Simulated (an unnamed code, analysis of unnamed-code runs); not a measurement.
# Charge state +1 of OV in C (Fd-3m), part 2 of 2

Wanted: the geometry of OV at charge +1 in C (Fd-3m), and the states that it brings. We take a cell of 64 host atoms with 1 site emptied and 1 O put on a site of the host.

unnamed code; plane-wave PAW DFT, r2SCAN; relaxation and single points of a defect supercell at fixed charge in a uniform background.

So far: Starting point; Relaxation, r2SCAN.

## 2. Relaxation, r2SCAN (continued)

Level of this step: plane-wave PAW DFT, r2SCAN; relaxation of all atoms of a defect supercell at fixed charge in a uniform background (unnamed code).

Step by step:

```tsv
step	energy less that of the first step (eV)	largest force component (eV/Å)
1	0.0000	4.3127
2	-4.0702	1.9040
3	-4.8918	0.4321
4	-4.9145	0.1460
5	-4.9183	0.0212
6	-4.9184	0.0058
7	-4.9184	0.0024
```

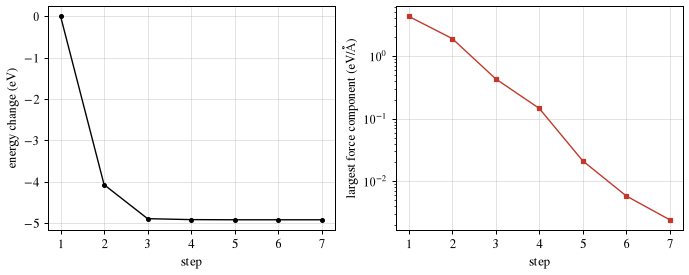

Energy and largest force along the relaxation.

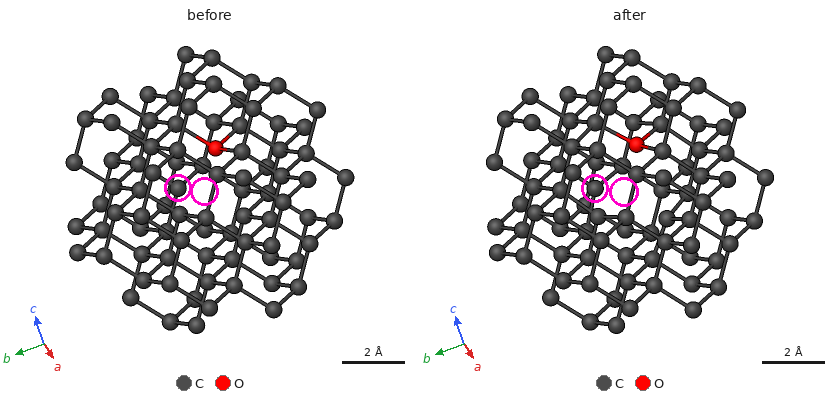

Before and after: the atoms that start within 5 Å of the centre. C60, which moves most, is ringed if it is among them. A ring with no atom in it marks the empty centre.

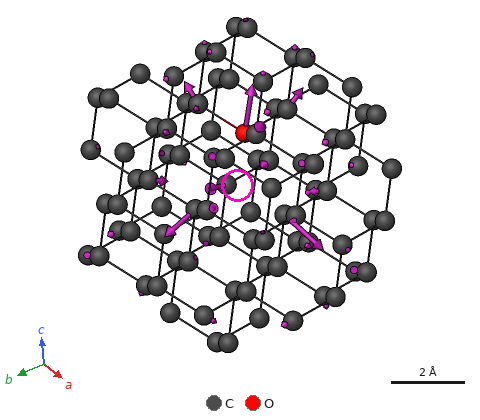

Displacements in the relaxation from the typed sites near the centre, exaggerated, the mean shift taken out; the longest in the cell stands for 0.14 Å. A ring marks the centre wherever it is empty.

The atoms that moved most (Å, from the sites as typed, ahead of the random displacement, the mean shift of all atoms taken out):

```tsv
atom	dx	dy	dz	length
C60	0.068	0.098	0.063	0.135
C38	0.068	-0.063	-0.098	0.135
O16	-0.071	-0.076	0.076	0.129
C23	-0.036	0.069	-0.069	0.105
C42	0.004	-0.039	0.039	0.056
C12	-0.036	-0.039	-0.007	0.054
C27	-0.036	0.006	0.039	0.054
C28	0.032	-0.022	0.005	0.039
```

The largest force component ends at 0.0024 eV/Å, within the tolerance of 0.01 eV/Å. The energy fell by 4.92 eV, counted from the randomly displaced start.

Neighbours of the ideal centre at the end:

```tsv
atom	distance (Å)
C23	1.640
C60	1.671
O16	1.675
C38	1.676
C28	2.476
C19	2.480
C58	2.486
C44	2.489
C50	2.505
C57	2.509
C59	2.511
C51	2.514
C34	2.516
```

## 3. Single point on the relaxed structure

Defect states can disperse in a cell of this size, so the energy is taken again at a 2×2×2 shifted mesh, on the relaxed structure. This run also reports how far each state near the gap is spread, and the spin density at the nuclei.

The sampling is now a 2×2×2 shifted mesh.

qp1_M1.point/input.yaml

```yaml
crystal:
  checkpoint: "../qp1_M1.relax_smeared.run"
  host: checkpoint
total_charge: 1
basis:
  ecutwfc: 500
  xc_grid: 2
hamiltonian:
  xc: r2scan
kpoints:
  mp_grid: { grid: [2, 2, 2], shift: [0.5, 0.5, 0.5] }
magnetization:
  spin_polarized: true
  initial_magnetization: 1
  spin_locking: { lock_magnetization: hard }
scf:
  occupations: { method: fermi_dirac, width: 0.01 }
  max_iter: 100
output:
  forces: true
  eigenvalues: true
  charged_corrections:
    epsilon: 5.87
    static_epsilon: 5.87
    defect_position: [0.5, 0.5, 0.5]
  eigenstates: { localisation: true }
  populations: true
  efg: {}
  band_densities: [{ bands: [v1, v1] }, { bands: [c1, c1] }]
  write_density: true
  write_potential: true
  volumetric_format: npy
checkpoint:
  read: "../qp1_M1.relax_smeared.run"
  write: "../qp1_M1.point.run"
  compress: false
  write_wavefunctions: false
  write_every: 100000
```

The run is started by

```bash
dft run input.yaml --threads 4 --pin off --max-ram 8478MiB --backend cpu --events-out ev --progress --plain --runs-dir out
```

Numbers of over 12 decimals in the logs are rounded to 6 here.

Log:

```text
[...]
crystal.checkpoint: the structure is that of <dir>, a `relax` run, at its step 7: its result, under r2scan at a charge of 1 e; 63 atoms read, 0 with a starting moment; crystal.structure_sha256 for this input is
[...]
Crystal: 63 atoms, lattice volume = 361.023 Å³
Basis set: ecut = 500 eV, 9093 PW (Γ), exchange–correlation on 108×108×108 points (8 copies of the dense FFT grid, shifted against one another)
Bands: 190, of which v1, the nominal top of the filled ones, is band 127 counted from 1 (126 counted from 0)
Symmetry: 1 space group operations
[...]
k-points: 4 of 8 (time reversal used)
[...]
Stability of the state it starts from, as read at its close in the collinear treatment: not read, because the mixer in use, unlike msr1, does not test its closes by its own steps (another_mixer); its run was given moments
Starting moments: Σ|m| = 1 μB on 63 of 63 sites; this step starts from the density that it was given
[...]
SCF iter  10: F=-16170.569827 eV  HF=-16170.569827 eV  |F-HF|=4.37e-8  |Δ(HF+E_count)|=   9.59e-8  Δρ=2.29e-6 (↑2.29e-6 ↓2.29e-6)  dr2=3.95e-8  dr2_τ=5.36e-10  dr2_m=5.58e-10  M=1.000 μB ∫|m|=2.496 μB  ethr=3.95e-11  ⟨swp⟩=12.2  Hψ=9452  notcnv=0
SCF 1 converged in 10 iterations: F = -16170.569827 eV  dr2 = 3.95e-8
[...]
this state was not tested for a lower state beside it, because the mixer in use, unlike msr1, does not test its closes by its own steps (another_mixer; see scf.mixing.algorithm and scf.lower_state_search)
SCF converged after 10 iterations
Magnetization: 1.0000 μB (127.0000 up, 126.0000 down)
Absolute magnetization: 2.4975 μB (∫|ρ↑−ρ↓|, with the PAW one-centre terms)
[...]
Per-site moments (μB) at R_I (Å): [(-0.000196046, 0.635117), (-0.00168388, 0.634478), (0.00107778, 0.633831), [... 60 left out ...]
Free energy (F): -16170.569827 eV
[...]
Internal energy: -16170.569827 eV  (E = F + TS)
E sigma→0 (E₀):  -16170.569827 eV
Fermi energy:    14.471588 (↑ 14.473365, ↓ 13.901827) eV
[...]
--- Forces (eV/Å), atoms counted from 1 ---
  atom   1  C     -0.01512848     0.01888879    -0.01915694
  atom   2  C      0.01867963    -0.00949747    -0.02407550
  [... 13 atoms left out ...]
  atom  16  O      0.12491314     0.14914490    -0.15276571
  [... 2 atoms left out ...]
  atom  19  C     -0.24186570     0.09993651    -0.25074894
  [... 3 atoms left out ...]
  atom  23  C      0.32359043    -0.17628670     0.17775326
  [... 4 atoms left out ...]
  atom  28  C     -0.24319108     0.25200319    -0.10174182
  [... 9 atoms left out ...]
  atom  38  C     -0.17030686     0.07051409     0.09947125
  [... 5 atoms left out ...]
  atom  44  C      0.15407948    -0.10149501    -0.15035602
  [... 5 atoms left out ...]
  atom  50  C      0.09025229     0.15149175    -0.15186629
  [... 6 atoms left out ...]
  atom  57  C     -0.05014128     0.11268255    -0.01108693
  atom  58  C      0.15338534     0.14914407     0.10049333
  [... 1 atom left out ...]
  atom  60  C     -0.17128634    -0.09900411    -0.07096527
  [... 3 atoms left out ...]
  max |Σ_I F_I| component: 6.53e-3 eV/Å
--- PAW observables at the nuclei: V_zz in 10²¹ V/m², potentials from the cell's mean, atoms counted from 1 ---
  [... 30 lines on atoms farther from the defect left out ...]
  atom  16  O  V_zz =   -20.065791   η = 0.0045   by run symmetry: allowed
            electrostatic potential = -623.709730 V   contact ρ = 2153.041045 e/Å³   contact ρ_s (e/Å³): all electrons +0.037565, valence +0.049483
  [... 4 lines on atoms farther from the defect left out ...]
  atom  19  C  V_zz =    +0.506362   η = 0.7787   by run symmetry: allowed
[...]
atom  23  C  V_zz =    +1.920944   η = 0.1846   by run symmetry: allowed
[...]
atom  28  C  V_zz =    +0.507053   η = 0.7764   by run symmetry: allowed
[...]
atom  38  C  V_zz =    +0.479442   η = 0.1442   by run symmetry: allowed
[...]
atom  44  C  V_zz =    +0.449179   η = 0.8712   by run symmetry: allowed
[...]
atom  50  C  V_zz =    +0.515187   η = 0.5916   by run symmetry: allowed
[...]
atom  57  C  V_zz =    -0.589194   η = 0.5852   by run symmetry: allowed
[...]
atom  58  C  V_zz =    +0.448711   η = 0.8730   by run symmetry: allowed
[...]
atom  60  C  V_zz =    +0.478762   η = 0.1453   by run symmetry: allowed
[...]
--- Charged-cell corrections in eV (Makov–Payne, q = +1.000 e, ε = 5.870) ---
[...]
E_corr1          = +0.488739  (monopole, q²α_M/2εL)
[...]
--- Band table (eV; the first three rows and the last of 8) ---
[...]
[... further k-points left out ...]
--- Löwdin populations: 63 sites ---
  site symbol       q [e]    m [muB]
     0      C      3.9748    -0.0005
     1      C      3.9723    -0.0032
  [... 13 atoms left out ...]
    15      O      6.1616     0.0044
  [... 2 atoms left out ...]
    18      C      3.9700     0.0266
  [... 3 atoms left out ...]
    22      C      3.9897    -0.5340
  [... 4 atoms left out ...]
    27      C      3.9701     0.0266
  [... 9 atoms left out ...]
    37      C      4.0217     0.7028
  [... 5 atoms left out ...]
    43      C      3.9718    -0.0338
  [... 5 atoms left out ...]
    49      C      3.9667     0.0225
  [... 6 atoms left out ...]
    56      C      3.9695    -0.0296
    57      C      3.9718    -0.0338
  [... 1 atom left out ...]
    59      C      4.0216     0.7030
  [... 3 atoms left out ...]
  spilling = 0.004126 (of n_electrons = 253.000000)
--- Band densities, each state counted as filled ---
  window                                       electrons  max residual (eV)  cut levels
  bands: [v1, v1]                    1.000000 + 1.000000             5.0e-4           0
  bands: [c1, c1]                    1.000000 + 1.000000             4.4e-4           0
```

Wall time 77 s (4 threads of Arm Neoverse V2, shared host); peak memory 2.2 GiB; 4.8 min of CPU time.

Under r2SCAN at a 2×2×2 shifted mesh the largest force component on this structure is 0.32 eV/Å, so it isn't at rest in these settings.

From eigenstates.tsv, first k-point; energies on the run's zero. The participation number counts the atoms that a state is spread over, of 63; bands count from 0.

```tsv
spin	band	energy (eV)	occupation	participation	largest share on	share
down	120	10.879	1.00	51.6	C35	0.04
down	121	10.901	1.00	49.9	C1	0.05
down	122	11.048	1.00	53.6	C51	0.03
down	123	11.864	1.00	32.0	C23	0.13
down	124	12.050	1.00	57.8	C48	0.03
down	125	12.820	1.00	14.1	C23	0.23
down	126	15.213	0.00	7.0	C60	0.33
down	127	15.973	0.00	5.6	C38	0.39
down	128	16.427	0.00	11.9	C27	0.16
down	129	18.015	0.00	14.5	C12	0.18
down	130	18.274	0.00	26.0	O16	0.11
up	121	10.892	1.00	48.4	C1	0.05
up	122	11.038	1.00	53.6	C51	0.03
up	123	11.781	1.00	33.6	C38	0.12
up	124	12.046	1.00	55.9	C23	0.03
up	125	12.496	1.00	20.4	C60	0.18
up	126	13.546	1.00	6.7	C60	0.27
up	127	15.340	0.00	4.2	C23	0.47
up	128	16.371	0.00	10.8	C27	0.16
up	129	17.996	0.00	14.1	C12	0.18
up	130	18.267	0.00	26.2	O16	0.11
up	131	18.494	0.00	54.6	O16	0.04
```

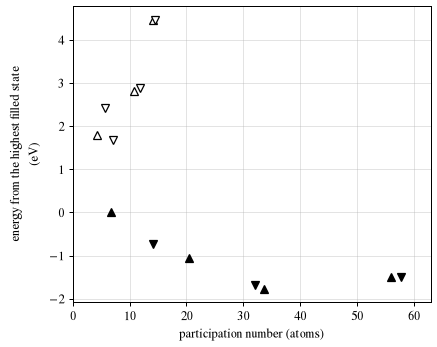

States next to the filling edge at the first k-point: energy against spread. Filled marks are occupied, open marks empty; triangles up and down are the spins.

Under r2SCAN at the first k-point of a 2×2×2 shifted mesh, the highest filled state is spin up, spread over 7 of 63 atoms, and the lowest empty one, 1.67 eV above it, is spin down, spread over 7 of 63 atoms.

Valence electrons by atom (Löwdin), nearest atoms first, with the excess over far atoms of the same element, which can also hold differences between inequivalent host sites (the log counts sites from 0):

```tsv
atom	distance from the centre (Å)	electrons	excess
C23	1.64	3.990	0.016
C60	1.67	4.022	0.048
O16	1.67	6.162	-
C38	1.68	4.022	0.048
C28	2.48	3.970	-0.003
C19	2.48	3.970	-0.003
C58	2.49	3.972	-0.002
C44	2.49	3.972	-0.002
```

The largest moments in the atoms' spheres: C60 0.30, C38 0.30, C23 -0.21, C61 0.03, C37 0.03, C63 0.02 μB.

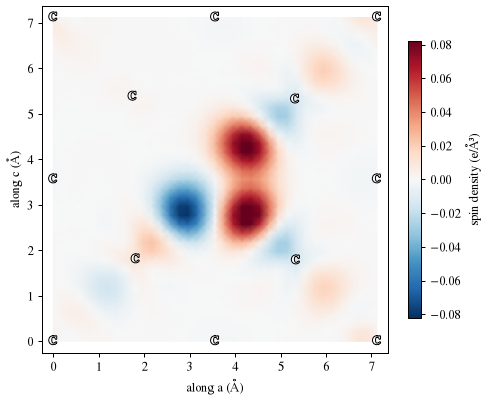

Spin density in the ac plane at fractional y = 0.500, through the centre, with atoms of C within 0.45 Å of it.

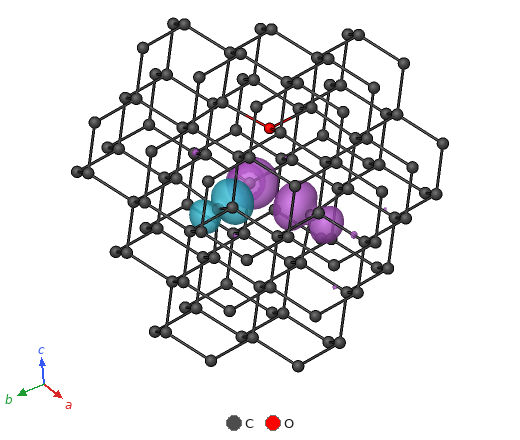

Surfaces of spin density = ±0.086 e/Å³, which hold about 50 % of the integral of its size. The two colours are the two signs. Atoms within 5.5 Å of the centre are drawn.

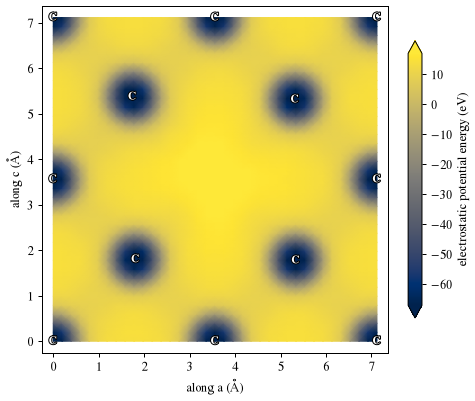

Electrostatic potential energy in the ac plane at fractional y = 0.500, through the centre, with atoms of C within 0.45 Å of it. With pseudopotentials it is smooth inside the atoms' cores, unlike the true potential.

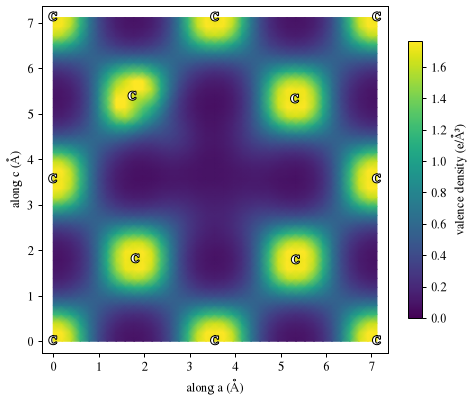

Valence density in the ac plane at fractional y = 0.500, through the centre, with atoms of C within 0.45 Å of it. It is the smooth field of the valence electrons, not physical close to the nuclei.

From the caveats of place-levels on the r2SCAN run of this state at a 2×2×2 shifted mesh, each cut to its opening words:

- charge +1 (1 μB): it parts from the run at its places by a charge that spreads by about 1.4 Å along one vector (1.2 Å or more is wide), by its potential at epsilon 5.87, taken [...]
- charge +1 (1 μB): flagged: stability check not made

## 4. Summary of results

- charge: +1
- total moment: 1.00 μB, locked in the input
- energy gained in the first finished relaxation of this state as set up: 4.92 eV, from the randomly displaced start
- largest displacement from the ideal sites: 0.14 Å
- atoms nearest to the centre: C 1.64, C 1.67, O 1.67, C 1.68, C 2.48, C 2.48, C 2.49, C 2.49, C 2.51, C 2.51, C 2.51, C 2.51, C 2.52 Å
- correction by place-levels, image charge and alignment (r2SCAN): 0.04 eV
- highest filled state at the first k-point: spin up, spread over 7 of 63 atoms
- lowest empty state at the first k-point: 1.67 eV above it, spin down, spread over 7 of 63 atoms

At charge +1 the cell relaxes by 4.92 eV from its start (a figure that depends in part on that start) in its first finished relaxation; after the last one (r2SCAN) atoms stand up to 0.14 Å from the ideal sites; at the first k-point the highest filled state is spread over 7 of 63 atoms and the lowest empty one lies 1.67 eV above it. place-levels (r2SCAN) holds charge +1 at 1 μB, and puts (+1/0) at 1.34 eV above the valence top, with a gap of 4.36 eV. The energy fell by 4.918 eV from the randomly displaced start; against the sites as typed, C60 ends farthest off, by 0.14 Å, once the mean shift is taken out. Against a neutral run at the same places, place-levels reads the difference in charge as wide (1.36 Å where it is widest against the cell, wide from 1.23 Å); the carrier so read can be that of either run. What this leaves open: the images are only 7.1 Å apart; r2SCAN makes the gap too small and tends to spread out bound carriers; force components of up to 0.32 eV/Å remain in a run at the final settings.

[Logs are printed without paths, hosts, clocks, repeated set-up lines and the standing remarks that a program may print on its own settings, such as how far it seeks lower states.]

[Hosts, paths, dates, database ids (printed as entryN), source tags and the programs' standing remarks are cut or masked in the printed files.]

[A defect's name tells the site on which it was built; relaxed atoms can leave that site.]

[For some hosts the program warned that the k-mesh of the response run may be too coarse for force constants and the static dielectric constant; such warnings are not shown here.]
